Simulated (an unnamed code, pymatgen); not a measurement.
# The cell of YSF by four functionals, against the measured one

YSF, hexagonal, space group P6₃/mmc (No. 194), a = 4.051 Å and c = 16.670 Å, as measured (Zeitschrift fuer Anorganische und Allgemeine Chemie 625, 1700 (1999)). The cell and the atoms were relaxed at zero pressure with four functionals in the unnamed code.

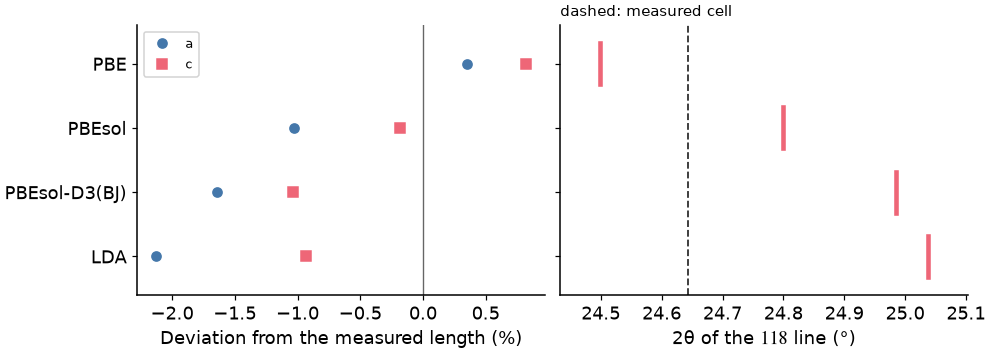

The volume deviates by −5.1 % with LDA, the smallest cell, to +1.5 % with PBE, the largest. LDA, PBEsol and PBE follow in their usual order: LDA binds most strongly, PBE least. The dispersion correction in PBEsol-D3(BJ) makes the cell's volume 2.1 % smaller than with PBEsol alone. In a powder pattern that matters: with X-rays of 0.6199 Å the (118) line stands at 24.64° for the measured cell and between 24.50° and 25.04° for the computed ones. The computed cells leave out thermal expansion and zero-point motion, which usually make a real cell slightly larger; the temperature of the measurement isn't recorded.

| functional | a (Å) | c (Å) | volume (%) |
| --- | --- | --- | --- |
| measured | 4.051 | 16.670 |  |
| LDA | 3.965 | 16.514 | −5.1 |
| PBEsol-D3(BJ) | 3.985 | 16.497 | −4.3 |
| PBEsol | 4.010 | 16.640 | −2.2 |
| PBE | 4.066 | 16.807 | +1.5 |

Run times and hardware (YSF), all on 4 threads of Intel Xeon Platinum 8259CL at 2.50GHz (Skylake/Cascade Lake), shared host:

| program | run | level | atoms | k-mesh | cutoff | wall time |
| --- | --- | --- | --- | --- | --- | --- |
| pymatgen | X-ray powder pattern | – | – | – | – | 3.4 s |
| unnamed code | cell relaxation | PBEsol | 12 | 8×8×2 | 420 eV | 29 s |
| unnamed code | cell relaxation | PBEsol-D3(BJ) | 12 | 8×8×2 | 420 eV | 38 s |
| unnamed code | cell relaxation | LDA | 12 | 8×8×2 | 420 eV | 30 s |
| unnamed code | cell relaxation | PBE | 12 | 8×8×2 | 420 eV | 55 s |
